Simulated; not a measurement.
**BSiHCl+ (singlet): one geometry, many settings**

What do other methods and options give for BSiHCl+ (singlet) at this geometry, and how long do they take?

The runs use an electronic-structure code, Gaussian basis; the settings change from run to run.

17 further runs of the same task are left out: 5 that didn't finish, 12 set aside as unsound or not needed. Runs told in other sessions of the task aren't counted.

### 1 What is computed

The geometry is a PBE0/def2-TZVP stationary point (not a proven minimum) of the parent state, kept for this charge and spin.

4 atoms, charge 1, spin multiplicity 1.

Atoms are counted from 1 here; the program's logs count them from 0.

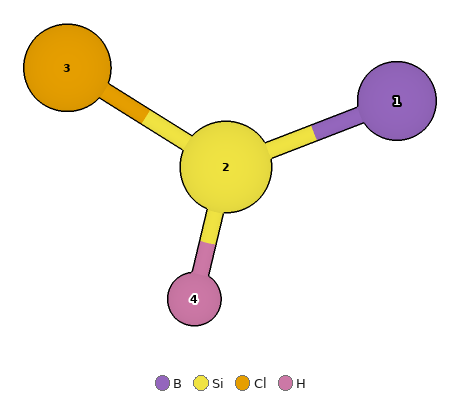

The geometry (boron purple, silicon yellow, chlorine amber, hydrogen pink); atoms are numbered from 1 in the order of the file.

### 2 CCSD/cc-pVDZ

The input, in.yaml:

```yaml
crystal:
  periodic: [false, false, false]
  atoms:
    - {symbol: B, position_ang: [0.000000, -0.774798, 2.297978]}
    - {symbol: Si, position_ang: [0.000000, 0.426352, 0.690864]}
    - {symbol: Cl, position_ang: [0.000000, -0.155923, -1.269218]}
    - {symbol: H, position_ang: [0.000000, 1.914765, 0.744971]}
basis:
  gaussian: {orbitals: cc-pVDZ}
total_charge: 1
magnetization: {spin_polarized: false}
hamiltonian: {xc: {name: r2SCAN}}
correlation: {method: ccsd, electrons: outside_noble_gas}
accuracy: high
```

On the command line:

```
dft run in.yaml --threads 1 --pin off --events-out ev --progress --plain --max-ram 2393MiB
```

Standard output (excerpt; [...] marks lines left out):

```text
Functional definition: r2SCAN
  name "r2SCAN"
  cite "Furness, Kaplan, Ning, Perdew & Sun, J. Phys. Chem. Lett. 11, 8208 (2020) doi:10.1021/acs.jpclett.0c02405"
  cite "Furness, Kaplan, Ning, Perdew & Sun, J. Phys. Chem. Lett. 11, 9248 (2020) doi:10.1021/acs.jpclett.0c03077"
  parent r2scan
[...]
1194 factors; integrals over basis functions are off by at most 3.4e-9 eV
[...]
mean field -21077.85214348 eV, -774.5967791916 hartree, gradient 7.5e-9 eV, S^2 0.000000; 7 other end points of the search recorded, 0 dependent functions left out; unrestricted orbitals would lower it
[...]
unrestricted determinant -21042.81828613 eV, -773.3093086807 hartree, S^2 0.9114
11 core orbitals not correlated: weight in the atoms' cores, before any rotation towards them, 1.000 or more for the frozen orbitals, at most 0.000 for the correlated occupied ones
reference -21041.44730048 eV, -773.2589258873 hartree; 7, 7 occupied and 37, 37 virtual orbitals, 1194 factors
second order -7.51832264 eV of doubles, -0.35127342 eV of singles
cycle   1  -8.33369342 eV  change   -4.8e-1 eV  update   1.1e-1
[...]
cycle  34  -8.90472992 eV  change   -1.1e-9 eV  update  8.7e-10
Total energy: -21050.35203039 eV, -773.5861686759 hartree
```

It took 18 s on 1 thread of Intel Xeon Platinum 8259CL at 2.50GHz, shared host.

From the report: correlation -8.9047 eV; T1 0.022; largest double amplitude 0.12. The orbitals are Kohn-Sham ones, so correlation energy and T1 don't compare with those on Hartree-Fock orbitals.

### 3 BCCD(T) on RHF/cc-pVDZ

Edit in.yaml of step 2 so:

```diff
@@ -11,4 +11,3 @@
 magnetization: {spin_polarized: false}
-hamiltonian: {xc: {name: r2SCAN}}
-correlation: {method: ccsd, electrons: outside_noble_gas}
-accuracy: high
+correlation: {method: bccd_t, electrons: outside_noble_gas, diis_vectors: 1}
+scf: {lower_state_search: off}
```

The command is unchanged.

Standard output (excerpt; [...] marks lines left out):

```text
Functional definition: HF
  name "HF"
  cite "Fock, Z. Phys. 61, 126 (1930) doi:10.1007/BF01340294"
  parent pbe
[...]
554 factors; integrals over basis functions are off by at most 1.2e-3 eV
[...]
mean field -21042.02489237 eV, -773.2801519978 hartree, gradient 3.0e-6 eV, S^2 0.000000; 0 other end points of the search recorded, 0 dependent functions left out
11 core orbitals not correlated: weight in the atoms' cores, before any rotation towards them, 1.000 or more for the frozen orbitals, at most 0.000 for the correlated occupied ones
reference -21042.02489237 eV, -773.2801519978 hartree; 7, 7 occupied and 37, 37 virtual orbitals, 554 factors
second order -7.02103227 eV of doubles, -0.00000000 eV of singles
cycle   1  -7.88435850 eV  change   -8.6e-1 eV  update   1.0e-1
[...]
cycle  30  -8.42154687 eV  change   -5.1e-6 eV  update   7.4e-6
perturbative correction -0.28718000 eV, -0.0105536705 hartree
Total energy: -21050.73361924 eV, -773.6001918073 hartree
Checks for a lower state left out: stability, starts, cluster_reference, orbital_swaps, neighbouring_geometries, increment
```

It took 1.8 s on 1 thread of Intel Xeon Platinum 8259CL at 2.50GHz, shared host.

From the report: correlation -8.7087 eV; largest double amplitude 0.12.

### 4 MP2 on UHF/def2-SVP

The input, in.yaml:

```yaml
crystal:
  periodic: [false, false, false]
  atoms:
    - {symbol: B, position_ang: [0.000000, -0.774798, 2.297978]}
    - {symbol: Si, position_ang: [0.000000, 0.426352, 0.690864]}
    - {symbol: Cl, position_ang: [0.000000, -0.155923, -1.269218]}
    - {symbol: H, position_ang: [0.000000, 1.914765, 0.744971]}
basis:
  gaussian: {orbitals: def2-SVP}
total_charge: 1
magnetization: {spin_polarized: true, initial_magnetization: 0}
correlation: {method: mp2, electrons: outside_noble_gas}
accuracy: high
scf: {lower_state_search: full}
output: {forces: true}
```

Launched as before.

Standard output (excerpt; [...] marks lines left out):

```text
Functional definition: HF
  name "HF"
  cite "Fock, Z. Phys. 61, 126 (1930) doi:10.1007/BF01340294"
  parent pbe
[...]
1056 factors; integrals over basis functions are off by at most 3.6e-9 eV
[...]
mean field -21035.53032298 eV, -773.0414809748 hartree, gradient 3.6e-8 eV, S^2 0.924972; 20 other end points of the search recorded, 0 dependent functions left out
11 core orbitals not correlated: weight in the atoms' cores, before any rotation towards them, 1.000 or more for the frozen orbitals, at most 0.000 for the correlated occupied ones
reference -21035.53032298 eV, -773.0414809748 hartree; 7, 7 occupied and 37, 37 virtual orbitals, 1056 factors
second order -6.47344086 eV of doubles, -0.00000000 eV of singles
[...]
Total energy: -21042.00376383 eV, -773.2793755384 hartree
Atom 0 at     0.000000    -0.774798     2.297978 Å, force     0.000000    -0.709150     0.779288 eV/Å
Atom 1 at     0.000000     0.426352     0.690864 Å, force    -0.000000     0.962941    -2.574612 eV/Å
Atom 2 at     0.000000    -0.155923    -1.269218 Å, force     0.000000     0.111395     1.503814 eV/Å
Atom 3 at     0.000000     1.914765     0.744971 Å, force    -0.000000    -0.365187     0.291510 eV/Å
Dipole moment:    -0.000000     0.171853     0.862311 e Å
```

Run time: 13 s. Hardware: 1 thread of Intel Xeon Platinum 8259CL at 2.50GHz, shared host.

From the report: ⟨S²⟩ of the determinant 0.925 (pure singlet: 0.00). The determinant of MP2 (⟨S²⟩ 0.92) is far from a pure spin state, so its energy mixes those of several spin states; that is harmless only where they are near-degenerate.

### 5 HF/6-31G

Edit in.yaml of step 4 so:

```diff
@@ -8,8 +8,6 @@
 basis:
-  gaussian: {orbitals: def2-SVP}
+  gaussian: {orbitals: 6-31G}
 total_charge: 1
 magnetization: {spin_polarized: true, initial_magnetization: 0}
-correlation: {method: mp2, electrons: outside_noble_gas}
-accuracy: high
-scf: {lower_state_search: full}
-output: {forces: true}
+hamiltonian: {xc: hf}
+output: {forces: true, orbitals: {seedname: orbitals}}
```

Same command.

Standard output (excerpt; [...] marks lines left out):

```text
Functional definition: HF
  name "HF"
  cite "Fock, Z. Phys. 61, 126 (1930) doi:10.1007/BF01340294"
  parent pbe
[...]
438 factors; integrals over basis functions are off by at most 2.0e-4 eV
[...]
mean field -21039.41135384 eV, -773.1841062283 hartree, gradient 1.1e-5 eV, S^2 0.888949; 8 other end points of the search recorded, 0 dependent functions left out
[...]
reference -21039.41135384 eV, -773.1841062283 hartree; 18, 18 occupied and 19, 19 virtual orbitals, 438 factors
Total energy: -21039.41135384 eV, -773.1841062283 hartree
Atom 0 at     0.000000    -0.774798     2.297978 Å, force    -0.000002    -1.087632     1.288607 eV/Å
Atom 1 at     0.000000     0.426352     0.690864 Å, force     0.000005     1.873195    -0.417975 eV/Å
Atom 2 at     0.000000    -0.155923    -1.269218 Å, force    -0.000000    -0.564432    -1.057663 eV/Å
Atom 3 at     0.000000     1.914765     0.744971 Å, force    -0.000003    -0.221130     0.187032 eV/Å
Dipole moment:     0.000000     0.220177     1.211639 e Å
```

Run time: 1.9 s. Hardware: 1 thread of Intel Xeon Platinum 8259CL at 2.50GHz, shared host.

From the report: ⟨S²⟩ of the determinant 0.889 (pure singlet: 0.00). The determinant of HF (⟨S²⟩ 0.89) is far from a pure spin state, so its energy mixes those of several spin states; that is harmless only where they are near-degenerate.

### 6 BCCD on RHF/cc-pVDZ

Edit in.yaml of step 5 so:

```diff
@@ -8,6 +8,7 @@
 basis:
-  gaussian: {orbitals: 6-31G}
+  gaussian: {orbitals: cc-pVDZ}
 total_charge: 1
-magnetization: {spin_polarized: true, initial_magnetization: 0}
-hamiltonian: {xc: hf}
-output: {forces: true, orbitals: {seedname: orbitals}}
+magnetization: {spin_polarized: false}
+correlation: {method: bccd, electrons: valence, diis_vectors: 4}
+accuracy: high
+output: {forces: true}
```

Launched as before.

Standard output (excerpt; [...] marks lines left out):

```text
Functional definition: HF
  name "HF"
  cite "Fock, Z. Phys. 61, 126 (1930) doi:10.1007/BF01340294"
  parent pbe
[...]
1194 factors; integrals over basis functions are off by at most 3.4e-9 eV
[...]
mean field -21042.02495610 eV, -773.2801543400 hartree, gradient 2.0e-8 eV, S^2 0.000000; 4 other end points of the search recorded, 0 dependent functions left out; unrestricted orbitals would lower it
determinant -21042.02495610 eV, -773.2801543400 hartree, with singles and doubles -21050.45974922 eV, -773.5901272699 hartree
determinant -21039.47543662 eV, -773.1864612272 hartree, with singles and doubles -21048.29314921 eV, -773.5105061881 hartree
11 core orbitals not correlated: weight in the atoms' cores, before any rotation towards them, 1.000 or more for the frozen orbitals, at most 0.000 for the correlated occupied ones
reference -21042.02495610 eV, -773.2801543400 hartree; 7, 7 occupied and 37, 37 virtual orbitals, 1194 factors
second order -7.02106736 eV of doubles, -0.00000000 eV of singles
cycle   1  -8.42103345 eV  change    1.4e-2 eV  update   1.3e-2
[...]
cycle  32  -8.42156472 eV  change   8.2e-10 eV  update   1.5e-9
[...]
Total energy: -21050.44652082 eV, -773.5896411351 hartree
Atom 0 at     0.000000    -0.774798     2.297978 Å, force     0.000000    -2.219377     2.850040 eV/Å
Atom 1 at     0.000000     0.426352     0.690864 Å, force    -0.000000     2.134976    -3.982785 eV/Å
Atom 2 at     0.000000    -0.155923    -1.269218 Å, force     0.000000     0.097639     0.976273 eV/Å
Atom 3 at     0.000000     1.914765     0.744971 Å, force     0.000000    -0.013239     0.156473 eV/Å
Dipole moment:    -0.000000     0.238181     0.745130 e Å
```

Run time: 13 s. Hardware: 1 thread of Intel Xeon Platinum 8259CL at 2.50GHz, shared host; peak memory 0.26 GiB.

From the report: correlation -8.4216 eV; largest double amplitude 0.12.

### 7 BCCD on RHF/cc-pVDZ

Edit in.yaml of step 6 so:

```diff
@@ -8,7 +8,6 @@
 basis:
-  gaussian: {orbitals: cc-pVDZ}
+  gaussian: {orbitals: cc-pVDZ, point_charges: [{charge: 0.50, position_ang: [2.574, -0.990, -0.592]}]}
 total_charge: 1
 magnetization: {spin_polarized: false}
-correlation: {method: bccd, electrons: valence, diis_vectors: 4}
-accuracy: high
+correlation: {method: bccd, electrons: valence, diis_vectors: 2}
 output: {forces: true}
```

Launched as before.

Standard output (excerpt; [...] marks lines left out):

```text
Functional definition: HF
  name "HF"
  cite "Fock, Z. Phys. 61, 126 (1930) doi:10.1007/BF01340294"
  parent pbe
[...]
554 factors; integrals over basis functions are off by at most 1.2e-3 eV
[...]
mean field -21039.87580819 eV, -773.2011746109 hartree, gradient 2.2e-6 eV, S^2 0.000000; 3 other end points of the search recorded, 0 dependent functions left out; unrestricted orbitals would lower it
determinant -21039.87580819 eV, -773.2011746109 hartree, with singles and doubles -21048.33485515 eV, -773.5120388528 hartree
determinant -21037.65446284 eV, -773.1195416750 hartree, with singles and doubles -21046.48999172 eV, -773.4442413723 hartree
11 core orbitals not correlated: weight in the atoms' cores, before any rotation towards them, 1.000 or more for the frozen orbitals, at most 0.000 for the correlated occupied ones
reference -21039.87580819 eV, -773.2011746109 hartree; 7, 7 occupied and 37, 37 virtual orbitals, 554 factors
second order -7.02973445 eV of doubles, -0.00000000 eV of singles
cycle   1  -8.44676585 eV  change    1.2e-2 eV  update   1.2e-2
[...]
cycle  37  -8.44780430 eV  change    5.2e-7 eV  update   1.0e-6
[...]
Total energy: -21048.32361249 eV, -773.5116256929 hartree
Atom 0 at     0.000000    -0.774798     2.297978 Å, force    -0.092167    -2.360744     3.127570 eV/Å
Atom 1 at     0.000000     0.426352     0.690864 Å, force    -0.321745     2.571557    -3.625547 eV/Å
Atom 2 at     0.000000    -0.155923    -1.269218 Å, force     0.084769     0.013957     0.694894 eV/Å
Atom 3 at     0.000000     1.914765     0.744971 Å, force    -0.063584     0.004264     0.122248 eV/Å
Dipole moment:    -0.141431     0.278247     0.869859 e Å
```

Run time: 6 s. Hardware: 1 thread of Intel Xeon Platinum 8259CL at 2.50GHz, shared host.

From the report: correlation -8.4478 eV; largest double amplitude 0.12.

### 8 All runs side by side

```csv
level,correlated,functions,energy (eV),time
CCSD/cc-pVDZ (on r2SCAN orbitals),outside noble gas,55,-21050.3520,18 s
BCCD(T) on RHF/cc-pVDZ,outside noble gas,55,-21050.7336,1.8 s
MP2 on UHF/def2-SVP,outside noble gas,55,-21042.0038,13 s
HF/6-31G,,37,-21039.4114,1.9 s
BCCD on RHF/cc-pVDZ,valence,55,-21050.4465,13 s
BCCD on RHF/cc-pVDZ (beside a point charge),valence,55,-21048.3236,6 s
```

### 9 What came out

| quantity | value |
| --- | --- |
| runs | 6 |
| quickest | BCCD(T) on RHF/cc-pVDZ, 1.8 s |
| slowest | CCSD/cc-pVDZ (on r2SCAN orbitals), 18 s |

**Reading.** Total energies in different bases, with other cores or another treatment of relativity can't be set against each other. CCSD/cc-pVDZ (on r2SCAN orbitals) took 10 times as long as BCCD(T) on RHF/cc-pVDZ; the jobs differ in more than the method.
